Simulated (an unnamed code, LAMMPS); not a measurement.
# Elastic response of a frame of amorphous poly(vinyl chloride) (as short chains C18Cl8H30) from 500 K (112 atoms): runs compared

How stiff is a frame of amorphous poly(vinyl chloride) (as short chains C18Cl8H30) from 500 K (112 atoms), and how do its levels respond to strain?

Computed with the unnamed code: Kohn-Sham DFT, PBE+D3(BJ), PAW (set soft_2), plane waves.

## 1. The cell as built

The cell holds 112 atoms: 36 C, 16 Cl and 60 H. Cell: a = 11.233 Å, b = 11.233 Å, c = 11.233 Å, α = 90.0°, β = 90.0°, γ = 90.0°. 2 poly(vinyl chloride) chains of 8 units with methyl end groups placed at random, at 1.24 g/cm³; overlaps pushed apart, then 20 ps at 800 K with MMFF94 bonds, angles, torsions, charges and radii (Halgren, J. Comput. Chem. 17, 490 (1996)) in harmonic and 12-6 forms. Snapshot after 30 ps at 500 K and fixed volume.

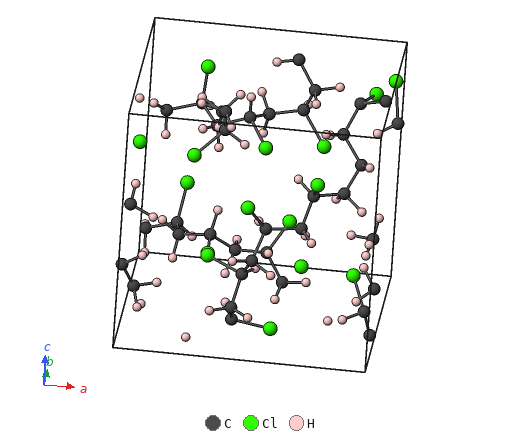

The cell as built. Bonds to atoms that aren't drawn are left out. Some periodic images of atoms are drawn too.

Limits known from the start: The network of contacts between molecules at the start is that of the classical potential that made the cell, and needn't be the one that DFT or experiment would give. The Brillouin zone is sampled at Γ only.

## 2. The reference run

The reference is a single point at the end of the relaxation.

Every strained cell starts from the geometry of this run, and its atoms are relaxed with the cell held.

Its input, with most atom lines left out:

```yaml
crystal:
  lattice:
    - [10.97684, -0.09729, 0.63607]
    - [-0.09729, 11.42672, -0.15148]
    - [0.63607, -0.15148, 10.30677]
  atoms:
    - { symbol: C, position: [0.84267, 0.15151, 0.20936] }
    - { symbol: C, position: [0.94157, 0.22678, 0.13489] }
    - { symbol: C, position: [0.89342, 0.33661, 0.07991] }
    - { symbol: Cl, position: [0.82811, 0.43382, 0.21433] }
    - { symbol: C, position: [0.99244, 0.40446, 0.99655] }
    - { symbol: C, position: [0.94485, 0.50549, 0.92441] }
    - { symbol: Cl, position: [0.0695, 0.60995, 0.8843] }
    [... atom lines 8 to 112 left out ...]
kpoints:
  mp_grid: { grid: [1, 1, 1] }
hamiltonian:
  xc: pbe
  dispersion: d3bj
scf:
  occupations: { method: fermi_dirac, width: 0.05 }
output:
  forces: true
  stress: true
  populations: true
  dos:
    method: { smearing: { sigma: 0.1 } }
    de: 0.1
    projected: { site_lists: { C: [C], Cl: [Cl], H: [H] } }
  eigenvalues: true
  write_density: true
  write_potential: true
  volumetric_format: npy
```

```
free energy per atom   : -243.6357 eV/atom
r.m.s. force component : 0.00565 eV/Å
pressure               : 0.01623 GPa
```

Filled and empty levels are parted by 5.24 eV (at Γ alone); a semilocal functional tends to put such gaps too low. In a disordered cell it changes from sample to sample, and tail or defect levels can set it.

## 3. The runs

Each row is one run, on 4 threads of Intel Xeon 6975P-C (Granite Rapids), shared host. The free energy is the program's total, comparable only between runs with the same functional, potentials and atoms.

```csv
run,atoms,outcome,"ionic steps, all passes",free energy (eV),time,host memory (GiB)
Single point at the start,112,converged,-,-27280.291,3.7 s,1.5
Cell and atoms relaxed,112,converged,39,-27287.193,2.7 min,1.6
Single point at the relaxed geometry,112,converged,-,-27287.193,6 s,1.4
Volume -3 %,112,converged,4,-27287.175,19 s,1.4
Volume +3 %,112,converged,4,-27287.176,20 s,1.5
Volume -6 %,112,converged,5,-27287.097,22 s,1.3
Volume +6 %,112,converged,5,-27287.120,23 s,1.5
Volume -10 %,112,converged,6,-27286.876,25 s,1.3
Stretched by 1 % along x,112,converged,5,-27287.189,24 s,1.4
Compressed by 1 % along x,112,converged,5,-27287.194,22 s,1.4
Sheared by 2 % in xy,112,converged,5,-27287.190,22 s,1.4
```

In some runs the program notes that the exchange-correlation potential is rough where the density is thin and the SCF threshold is loose for the stress.

## 4. Pressure against volume

Atoms are relaxed at each volume, in the scaled cell.

```csv
volume change (%),volume (Å³/atom),energy change (meV/atom),pressure (GPa),largest move on relaxing (Å),bonds,gap (eV)
-10,10.349,2.83,1.01,0.39,110,5.20
-6,10.808,0.85,0.49,0.23,110,5.22
-3,11.153,0.17,0.21,0.11,110,5.22
+0,11.498,0.00,0.02,-,110,5.24
+3,11.843,0.16,-0.13,0.10,110,5.24
+6,12.188,0.65,-0.28,0.23,110,5.24
```

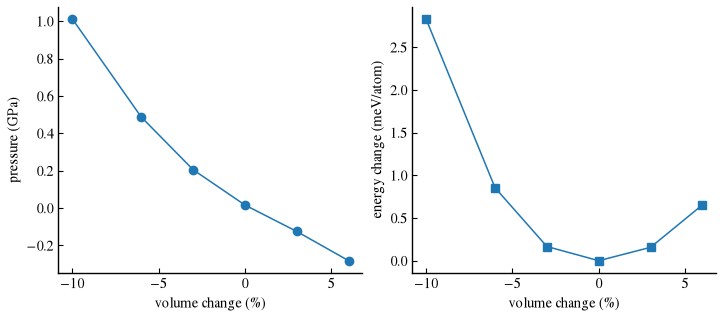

Pressure and energy against volume.

## 5. Uniaxial strain and shear

Stress (GPa, compression positive) less that of the relaxed cell, atoms relaxed:

```csv
strain,xx,yy,zz,xy,energy change (meV/atom)
stretched by 1 % along x,-0.124,-0.038,-0.038,-0.012,0.04
compressed by 1 % along x,0.067,0.024,-0.036,-0.011,-0.01
sheared by 2 % in xy,-0.030,-0.007,-0.038,-0.080,0.03
```

## 6. What came out

The bulk modulus, from the slope of pressure against ln V over the three points nearest the relaxed volume, is 5.51 GPa; between neighbouring points the slope runs 12, 9.0, 6.2, 4.8 and 5.4 GPa from the smallest volume up, without a steady fall, so no pressure derivative is given. The gap goes from 5.20 eV at the smallest volume to 5.24 eV at the largest, +0.3 eV per unit of ln V by a straight line, not monotonically (lowest 5.20, highest 5.24 eV), on the run's k-points. Stretch and compression disagree (xx stress changes of -0.12 and 0.07 GPa), so C11 is only a mean of unlike responses. In the Cartesian axes of the cell, finite differences give C11 = 9.54, C12 = 3.10, C13 = 0.0724 and C66 = 4.01 GPa (the shear of 2 % is the engineering strain, εxy = 0.01).

**Limits.** Strains are finite and relaxations stop at the force tolerance of the input, which can leave moduli too stiff; they are those of a static cell at zero temperature. Volumes are changed with the cell's shape held, so in an anisotropic solid the modulus lies over the one under free hydrostatic load. The program notes that the SCF threshold of the relaxations is loose for the stress. The cell edges changed by -2, +2 and -8 % with the Γ point alone; in so small a cell a change of shape can follow the discrete levels, so shape, energy gain and any gap at the end may be artefacts of the sampling.

The DFT runs together took 5.9 min of wall time.

[Logs are printed without paths, hosts, clocks, repeated set-up lines and the standing remarks that a program may print on its own settings, such as how far it seeks lower states.]

[Hosts, paths, dates, database ids (printed as entryN), source tags and the programs' standing remarks are cut or masked in the printed files.]

[The MMFF94 radii named for the starting cell were scaled by 0.96; in molecules described by MMFF94, hydrogen bound to N, O or S took a small fixed 12-6 site in their place.]
